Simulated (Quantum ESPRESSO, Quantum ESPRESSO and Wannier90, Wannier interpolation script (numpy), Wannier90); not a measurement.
## Pd: Hall response at cheaper and tighter settings

Aim: repeat the whole chain for Pd with tighter settings, and see what each step buys.

Method: PBE, plane waves, spinors with spin–orbit coupling; Wannier interpolation, in Quantum ESPRESSO and Wannier90.

In doubt: a PseudoDojo file used here is known to give poor structures and forces, which bears on pressures, cells, forces and phonons.

## 1. The starting structure

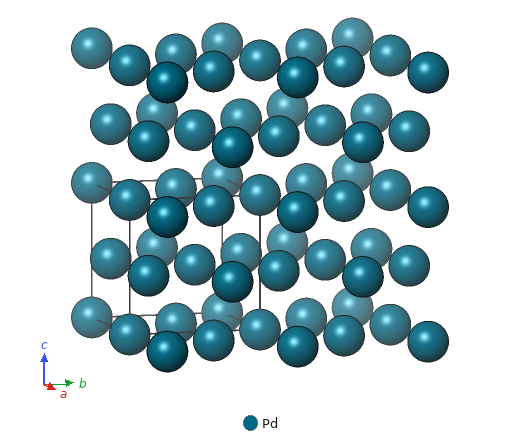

The cell as given, slightly off an axis (palladium blue). 2×2×2 cells are drawn. This picture shows the conventional cell, with its axes. Some periodic images of atoms are drawn too.

The cell is taken from the Crystallography Open Database. 

## 2. Self-consistent run, Quantum ESPRESSO

Without spin–orbit coupling the anomalous Hall conductivity of a collinear magnet vanishes, so the run uses two-component states. It also sets the energy scale for the windows of the Wannier step. With the coupling on, the direction of the moments lowers the symmetry and decides which components may be finite.

Starting order: parallel moments, majority spin along (0.00, 0.00, 1.00).

Contents of scf.in:

```
&control
  calculation = 'scf', prefix = 'w', outdir = './tmp', pseudo_dir = './pseudo'
/
&system
  ibrav = 0, nat = 1, ntyp = 1
  ecutwfc = 62
  occupations = 'smearing', smearing = 'fd', degauss = 0.003675
  nbnd = 29
  noncolin = .true., lspinorb = .true.
  starting_magnetization(1) = 0.050, angle1(1) = 0.0000, angle2(1) = 0.0000
/
&electrons
  conv_thr = 1e-09, mixing_beta = 0.4, mixing_mode = 'plain', electron_maxstep = 100
/
CELL_PARAMETERS angstrom
 0.00000000 1.94650000 1.94650000
 1.94650000 0.00000000 1.94650000
 1.94650000 1.94650000 0.00000000
ATOMIC_SPECIES
 Pd 1.0 Pd.upf
ATOMIC_POSITIONS crystal
 Pd 0.00000000 0.00000000 0.00000000
K_POINTS automatic
 7 7 7 0 0 0
```

Started as:

```
OMP_NUM_THREADS=1 mpirun -n 4 pw.x -nk 4 -in scf.in > scf.out
```

The program printed:

```text
[excerpt: banner, timings and solver notes left out]
Program PWSCF v.7.5 starts
     bravais-lattice index     =            0
     lattice parameter (alat)  =       5.2020  a.u.
     unit-cell volume          =      99.5382 (a.u.)^3
     number of atoms/cell      =            1
     number of atomic types    =            1
     number of electrons       =        18.00
     number of Kohn-Sham states=           29
[...]
Called by *egterg:
     Called by h_psi:
                                        0.00s GPU  (     466 calls)
     General routines
     Parallel routines
=------------------------------------------------------------------------------=
   JOB DONE.
=------------------------------------------------------------------------------=
=------------------------------------------------------------------------------=
   JOB DONE.
=------------------------------------------------------------------------------=
[key lines of the parts left out:]
total magnetization       =    -0.00    -0.00     0.33 Bohr mag/cell
!    total energy              =    -270.94909590 Ry
the Fermi energy is    19.9415 ev
convergence has been achieved in  13 iterations
```

Run time: 13 s. Hardware: 4 MPI ranks of Arm Neoverse V1, shared host; 52 s of CPU time.

This step gave:

```yaml
fermi_energy: 19.94 eV
magnetization: 0, 0, 0.33 μB
absolute_magnetization: 0.36 μB
```

The run ends ferromagnetic, in the typed pattern.

## 3. States on the Wannier mesh

This interface needs every point of a uniform mesh, without symmetry, and many empty states for the outer window.

Contents of nscf.in:

```
&control
  calculation = 'nscf', prefix = 'w', outdir = './tmp', pseudo_dir = './pseudo', verbosity = 'low'
/
&system
  ibrav = 0, nat = 1, ntyp = 1
  ecutwfc = 62
  occupations = 'smearing', smearing = 'fd', degauss = 0.003675
  nbnd = 46
  noncolin = .true., lspinorb = .true.
  starting_magnetization(1) = 0.050, angle1(1) = 0.0000, angle2(1) = 0.0000
  nosym = .true., noinv = .true.
/
&electrons
  conv_thr = 1e-09, mixing_beta = 0.4, mixing_mode = 'plain', electron_maxstep = 100, diago_full_acc = .true.
/
CELL_PARAMETERS angstrom
 0.00000000 1.94650000 1.94650000
 1.94650000 0.00000000 1.94650000
 1.94650000 1.94650000 0.00000000
ATOMIC_SPECIES
 Pd 1.0 Pd.upf
ATOMIC_POSITIONS crystal
 Pd 0.00000000 0.00000000 0.00000000
K_POINTS crystal
125
 0.0000000000 0.0000000000 0.0000000000 0.00800000
 0.0000000000 0.0000000000 0.2000000000 0.00800000
 0.0000000000 0.0000000000 0.4000000000 0.00800000
 ... (the rest of the uniform mesh)
```

Started as:

```
OMP_NUM_THREADS=1 mpirun -n 4 pw.x -nk 4 -in nscf.in > nscf.out
```

The program printed:

```text
[excerpt: banner, timings and solver notes left out]
[banner, memory and clock lines left out]
     bravais-lattice index     =            0
     lattice parameter (alat)  =       5.2020  a.u.
     unit-cell volume          =      99.5382 (a.u.)^3
     number of atoms/cell      =            1
     number of atomic types    =            1
     number of electrons       =        18.00
     number of Kohn-Sham states=           46
     kinetic-energy cutoff     =      62.0000  Ry
     charge density cutoff     =     248.0000  Ry
[...]
new r_m :   0.4125 (alat units)  2.1458 (a.u.) for type    1
     The potential is recalculated from file :
     ./tmp/w.save/charge-density
     Starting wfcs are   18 randomized atomic wfcs +   28 random wfcs
     Band Structure Calculation
     End of band structure calculation
     Number of k-points >= 100: set verbosity='high' to print the bands.
     the Fermi energy is    19.9076 ev
     (compare with:    19.9415 eV, computed in scf)
     XML data file, pseudopotentials, collected wavefunctions
                                        0.00s GPU  (     868 calls)
                                        0.00s GPU  (     868 calls)
```

Elapsed: 33 s, on 4 MPI ranks; 2.2 min of CPU time.

## 4. The interface to Wannier90

Overlaps between neighbouring points give spreads and the position operator; the spin matrices serve the spin current.

Contents of pw2wan.in:

```
&inputpp
  outdir = './tmp', prefix = 'w', seedname = 'w'
  write_mmn = .true., write_amn = .true., write_spn = .true., spn_formatted = .true., write_uHu = .true.
/
```

Started as:

```
OMP_NUM_THREADS=1 mpirun -n 4 pw2wannier90.x -in pw2wan.in > pw2wannier90.out
```

The program printed:

```text
[excerpt: banner, timings and solver notes left out]
[banner, memory and clock lines left out]
     Reading nscf_save data
     ./tmp/w.save/
     IMPORTANT: XC functional enforced from input :
     Exchange-correlation= PBE
                           (   1   4   3   4   0   0   0)
     Any further DFT definition will be discarded
     Please, verify this is what you really want
     Reading collected, re-writing distributed wavefunctions
      Spin CASE ( non-collinear )
  Wannier mode is: standalone
  -----------------
  *** Reading nnkp
  -----------------
[...]
0.000000    0.000000    0.000000  0  1  1    1.000000
    0.000000    0.000000    0.000000  1  1  1    1.000000
[... cut ...]
  ---------------
  Number of local k points =      125
  MMN calculated
  ------------------
  *** Compute  Spin
  ------------------
  Number of local k points =      125
  SPIN calculated
  ----------------
  *** Compute Orb
  ----------------
  *** Compute  uHu
  Number of local k points =      125
  uHu calculated
  *** SHC terms are not computed
  ----------------
  *** Write bands
  ----------------
  *** Plot info is not printed
  *** Parity info is not printed
  ------------
  *** Stop pp
  ------------
     Internal routines:
     Internal routines:
```

Wall time 28 s (4 MPI ranks); 1.9 min of CPU time.

## 5. Wannier90

The subspace is chosen for smoothness across the zone with the frozen states kept; with no localisation steps the functions are the projections of the trial orbitals on that subspace.

Contents of w.win:

```
num_wann = 18
num_bands = 38
exclude_bands = 1-8
dis_win_max = 59.98
dis_froz_max = 21.94
dis_num_iter = 40
dis_conv_tol = 1e-7
dis_mix_ratio = 0.8
num_iter = 0
conv_tol = 1e-6
conv_window = 4
num_print_cycles = 50
guiding_centres = true
spinors = true
spn_formatted = true
write_u_matrices = true
begin projections
f=0.000000,0.000000,0.000000:s;p;d
end projections
begin unit_cell_cart
ang
 0.00000000 1.94650000 1.94650000
 1.94650000 0.00000000 1.94650000
 1.94650000 1.94650000 0.00000000
end unit_cell_cart
begin atoms_frac
Pd 0.00000000 0.00000000 0.00000000
end atoms_frac
mp_grid = 5 5 5
begin kpoints
 0.0000000000 0.0000000000 0.0000000000
 0.0000000000 0.0000000000 0.2000000000
 0.0000000000 0.0000000000 0.4000000000
 ... (the rest of the uniform mesh)
end kpoints
```

Started as:

```
OMP_NUM_THREADS=1 mpirun -n 4 wannier90.x w > wannier90.out
```

The program printed:

```text
[excerpt: banners, tables of k-points and intermediate centres left out]
                                    SYSTEM
                                    ------
                              Lattice Vectors (Ang)
                    a_1     0.000000   1.946500   1.946500
                    a_2     1.946500   0.000000   1.946500
                    a_3     1.946500   1.946500   0.000000
                   Unit Cell Volume:      14.75004  (Ang^3)
                        Reciprocal-Space Vectors (Ang^-1)
                    b_1    -1.613970   1.613970   1.613970
[...]
 All done: wannier90 exiting
```

Wannier90's subspace iteration was stopped at its cap, which is common practice; the check of the interpolation is the first test of the model.

Numbers from this step:

- gauge-invariant spread: 13.14 Å²
- diagonal spread: 3.44e-4 Å²
- off-diagonal spread: 9.846 Å²
- total spread: 22.99 Å²

Interpolated by postw90 (geninterp) along a path through the zone, the model misses the run's bands near the Fermi energy by 25 meV r.m.s. (236 meV at most).

## 6. Berry-phase sums

The Berry curvature peaks sharply where spin–orbit coupling splits states near the Fermi energy, so the sum is repeated on finer meshes, and a temperature smooths the occupation step.

A script takes Wannier90's subspace and gauge as they are, with no iterations of its own, and reads the exact spin matrices. Pairs of states closer than 0.02 eV are damped in the spin and orbital sums (the key broadening serves the optics alone). Meshes are rounded to multiples of the Wannier mesh, and the results are averaged over the point group, which imposes its zeros and equalities. Vectors are given as (σ_yz, σ_zx, σ_xy). The axis is that of the majority spin, which the programs print as a positive magnetization (up less down electrons); the magnetic moment of electrons points against their spin, so papers that count along it give the other sign.

Contents of berry.in:

```
seed = w
model = wannier90
reduce_mesh = true
fermi_energy = 19.94155
temperature = 300
threads = 4
electrons = 10
moments = 0.000 -0.000 0.345
meshes = 45 45 45  95 95 95  140 140 140
outer_window = 12.47 59.98
frozen_window = 12.47 21.94
broadening = 0.05
plane = -0.5 -0.0 -0.5  1 0 0  0 0 1
plane_points = 61
node_window = 0.2
node_mesh = 14
```

Started as:

```
python berry.py berry.in
```

The program printed:

```text
Wannier interpolation of Berry-phase quantities

 bands 38, functions 18, k-points 125 (5 5 5), neighbours 8
 states in the outer window: 30 to 34; frozen: 10 to 12
 subspace: Omega_I = 13.1401 A^2 [...]; least singular value of the projections 1.68e-01; [...]; share on the trial orbitals 0.9948
 total spread 22.9864 A^2
   n      centre (A)                     spread (A^2)
   1    0.0000    0.0000    0.0000     1.8841
   2    0.0000    0.0000    0.0000     1.8895
   3    0.0000    0.0000    0.0000     2.0475
   4    0.0000    0.0000    0.0000     2.0524
   5    0.0000    0.0000    0.0000     2.0475
   6    0.0000    0.0000    0.0000     2.0525
[...]
sums are averaged over 16 operations of the point group (8 with time reversal)
 Fermi level of the model for 10 electrons at 300 K: 19.9081 eV (-33 meV from the typed one)
 model ready after 6 s

 anomalous Hall conductivity at the Fermi level (S/cm)
   mesh            T = 0: yz          zx          xy    |  T: yz          zx          xy       seconds   points summed
   45   45   45          0.0         0.0      1126.1  |         0.0         0.0      1148.9      12.3     91125
   95   95   95          0.0         0.0      1183.7  |         0.0         0.0      1164.9       9.3     68750
  140  140  140          0.0         0.0      1141.7  |         0.0         0.0      1159.0      27.6    204875
 mesh 45 45 45: spin Hall z:xy x:yz y:zx    1430.9    1059.2     828.4; orbital    -589.0    -478.2    -653.3; Nernst   0.000   0.000   0.802
 mesh 95 95 95: spin Hall z:xy x:yz y:zx    1437.1    1057.7     814.3; orbital    -613.5    -508.9    -700.3; Nernst   0.000   0.000   1.166
 mesh 140 140 140: spin Hall z:xy x:yz y:zx    1435.7    1061.0     816.1; orbital    -603.4    -488.2    -685.5; Nernst   0.000   0.000   1.220
 largest part removed by the averaging on the shifted mesh 45 45 45 (noise of model and mesh): ahc 11, shc 51, ohc 52

 at the Fermi level, T = 300 K: states below 10.000, density of states 1.939 /eV a cell
 anomalous Nernst conductivity yz zx xy (A/(m K)):     0.000     0.000     1.220
 plasma energies xx yy zz (eV):    7.414    7.414    7.392
 spin moment of the model (muB):    0.000    0.000    0.323
 orbital moment about the atoms (muB):   0.0000   0.0000   0.0407
 spin Hall conductivity ((hbar/e) S/cm); rows current, columns field
   x         0.0        0.0        0.0
             0.0        0.0     1061.0
             0.0     -816.1        0.0
   y         0.0        0.0    -1061.0
             0.0        0.0        0.0
           816.1        0.0        0.0
   z         0.0     1435.7        0.0
         -1435.7        0.0        0.0
             0.0        0.0        0.0
 orbital (atom-centred) Hall conductivity ((hbar/e) S/cm); rows current, columns field
   x         0.0        0.0        0.0
             0.0        0.0     -488.2
             0.0      685.5        0.0
   y         0.0        0.0      488.2
             0.0        0.0        0.0
          -685.5        0.0        0.0
   z         0.0     -603.4        0.0
           603.4        0.0        0.0
             0.0        0.0        0.0
[...]
curvature map on 61 x 61 points: largest |Omega| x y z (A^2)     1676.0     1676.0     5552.8

 touching points of neighbouring bands within 0.2 eV: 20 found (3 s; the search isn't exhaustive)
    k (fractional)              lower band  E-EF (eV)  Chern number
  -0.3545  -0.3545   0.0001       11      -0.170 line or unresolved
  -0.4167  -0.4167  -0.4144       11      -0.011       -1
  -0.4824   0.0176  -0.5000        7       0.070 line or unresolved
   0.0176  -0.4824  -0.5000        7       0.070 line or unresolved
  -0.4206  -0.4206  -0.4179       10       0.005       -1
   0.4377  -0.4852  -0.0475        7      -0.169 line or unresolved
  -0.4852   0.4377  -0.0475        7      -0.169 line or unresolved
   0.3632   0.3632   0.0000        9      -0.137       +1
  -0.4560  -0.4560   0.0000        6      -0.110 line or unresolved
   0.4560   0.4560   0.0000        6      -0.110 line or unresolved
  -0.0525   0.4475  -0.5000        7      -0.079 line or unresolved
   0.4475  -0.0525  -0.5000        7      -0.079 line or unresolved
   0.3545   0.3545  -0.0001       11      -0.170 line or unresolved
   0.0392   0.4719  -0.4889        6      -0.140 line or unresolved
   0.4719   0.0392  -0.4889        6      -0.140 line or unresolved
   0.4033  -0.0209   0.3824        9       0.094 line or unresolved
  -0.0209   0.4033   0.3824        9       0.094 line or unresolved
   0.0373   0.4935  -0.4692        6      -0.106 line or unresolved
   0.4935   0.0373  -0.4692        6      -0.106 line or unresolved
   0.0027   0.0027  -0.4179       10       0.005       +1

 done after 59 s
```

Wall time 59 s (4 threads); peak memory 0.18 GiB.

Counting electrons on the dense mesh moves the Fermi energy by -33 meV from the typed one; the mesh and smearing of the self-consistent run and the miss of the model all enter. All sums of the script use the moved value.

The model follows the run's bands within 1.5 eV of the Fermi energy to 25 meV r.m.s. and 236 meV at worst, inside the 50 and 400 meV that were set as limits.

On the meshes from coarse to fine the Hall conductivity along the spin axis at 300 K reads 1149, 1165 and 1159 S/cm. The last step changes it by under 1 %, so at the Fermi energy the sum has settled for this model.

On the meshes from coarse to fine the spin Hall component z:xy at 300 K reads 1431, 1437 and 1436 (hbar/e) S/cm. The last step changes it by under 1 %, so at the Fermi energy the sum has settled for this model.

T = 300 K, mesh [140, 140, 140]. The anomalous Hall conductivity, xy by shift of the Fermi energy, zero at the neutral filling:

```
shift of the Fermi energy (eV)  anomalous Hall conductivity, xy (S/cm)
                         -1.50                                   -82.9
                         -1.25                                    -340
                         -1.00                                    -416
                         -0.75                                    -656
                         -0.50                                   -1460
                         -0.25                                     524
                          0.00                                    1159
                          0.25                                     608
                          0.50                                     181
                          0.75                                    82.3
                          1.00                                      58
                          1.25                                    42.7
                          1.50                                    32.3
```

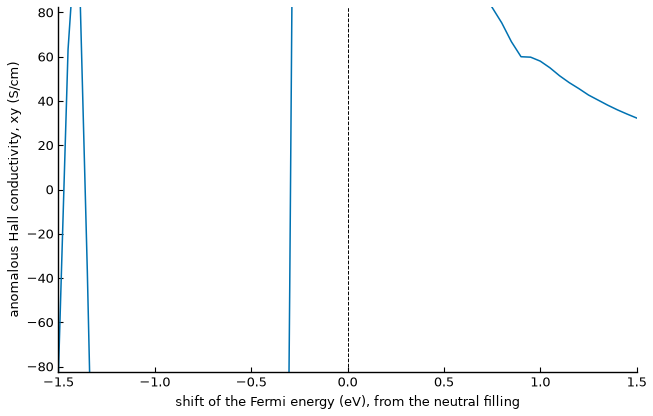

Anomalous Hall conductivity, xy against shift of the Fermi energy.

T = 300 K, mesh [140, 140, 140]. The spin Hall conductivity, z:xy by shift of the Fermi energy, zero at the neutral filling:

```
shift of the Fermi energy (eV)  spin Hall conductivity, z:xy ((hbar/e) S/cm)
                          -1.4                                          -262
                          -1.2                                          -101
                          -1.0                                           268
                          -0.8                                           684
                          -0.6                                          1399
                          -0.4                                          1858
                          -0.2                                          2003
                           0.0                                          1436
                           0.2                                           778
                           0.4                                           469
                           0.6                                           295
                           0.8                                           240
                           1.0                                           204
                           1.2                                           176
                           1.4                                           153
```

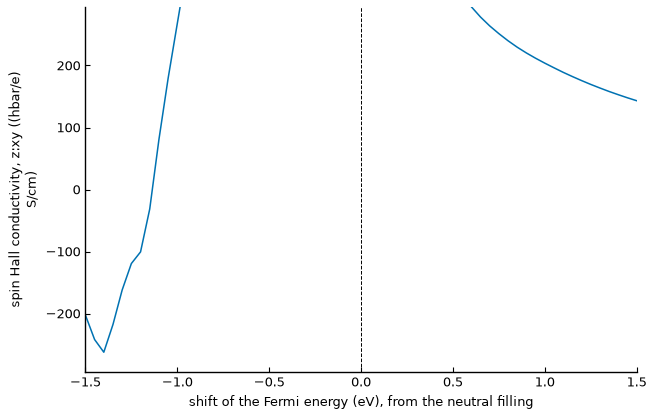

Spin Hall conductivity, z:xy against shift of the Fermi energy.

## 7. Self-consistent run, Quantum ESPRESSO

The chain is run anew with the cutoff, the self-consistent mesh, the Wannier mesh and the top of the frozen window raised together, so their effects aren't told apart.

Starting order: parallel moments, majority spin along (0.00, 0.00, 1.00).

Edit scf.in of step 2 so:

```diff
@@ -5,3 +5,3 @@
   ibrav = 0, nat = 1, ntyp = 1
-  ecutwfc = 62
+  ecutwfc = 82
   occupations = 'smearing', smearing = 'fd', degauss = 0.003675
@@ -23,2 +23,2 @@
 K_POINTS automatic
- 7 7 7 0 0 0
+ 12 12 12 0 0 0
```

Started as:

```
OMP_NUM_THREADS=1 mpirun -n 4 pw.x -nk 4 -in scf.in > scf.out
```

The program printed:

```text
[excerpt: banner, timings and solver notes left out]
[banner, memory and clock lines left out]
     bravais-lattice index     =            0
     lattice parameter (alat)  =       5.2020  a.u.
     unit-cell volume          =      99.5382 (a.u.)^3
     number of atoms/cell      =            1
     number of atomic types    =            1
     number of electrons       =        18.00
[...]
xc contribution           =     -42.36087721 Ry
     ewald contribution        =    -201.92403443 Ry
     total magnetization       =    -0.00    -0.00     0.17 Bohr mag/cell
     absolute magnetization    =     0.18 Bohr mag/cell
     convergence has been achieved in  16 iterations
     XML data file, charge density, pseudopotentials, collected wavefunctions
                                        0.00s GPU  (    2473 calls)
                                        0.00s GPU  (    2473 calls)
[key lines of the parts left out:]
!    total energy              =    -270.95834336 Ry
the Fermi energy is    19.8188 ev
```

The job ended after 77 s (4 MPI ranks).

Numbers from this step:

* Fermi energy: 19.82 eV
* magnetization: 0, 0, 0.17 μB
* absolute magnetization: 0.18 μB

The largest moment ends at 0.17 μB, far under the largest typed one.

Against the run before, the free energy moves by -126 meV an atom.

(Continued in part 2 of 2.)

[Logs and program files are shortened in this print: banners, set-up blocks, solver, clock and traceback lines can be left out without a mark of their own.]

[Logs are printed without paths, hosts, clocks, repeated set-up lines and the standing remarks that a program may print on its own settings, such as how far it seeks lower states.]

[Hosts, paths, dates, database ids (printed as entryN), source tags and the programs' standing remarks are cut or masked in the printed files.]

[Where a cell is said to come from a database of computed structures, the database is the Materials Project.]

[Lattice constants of own cells that a recipe calls measured were typed without a cited source.]
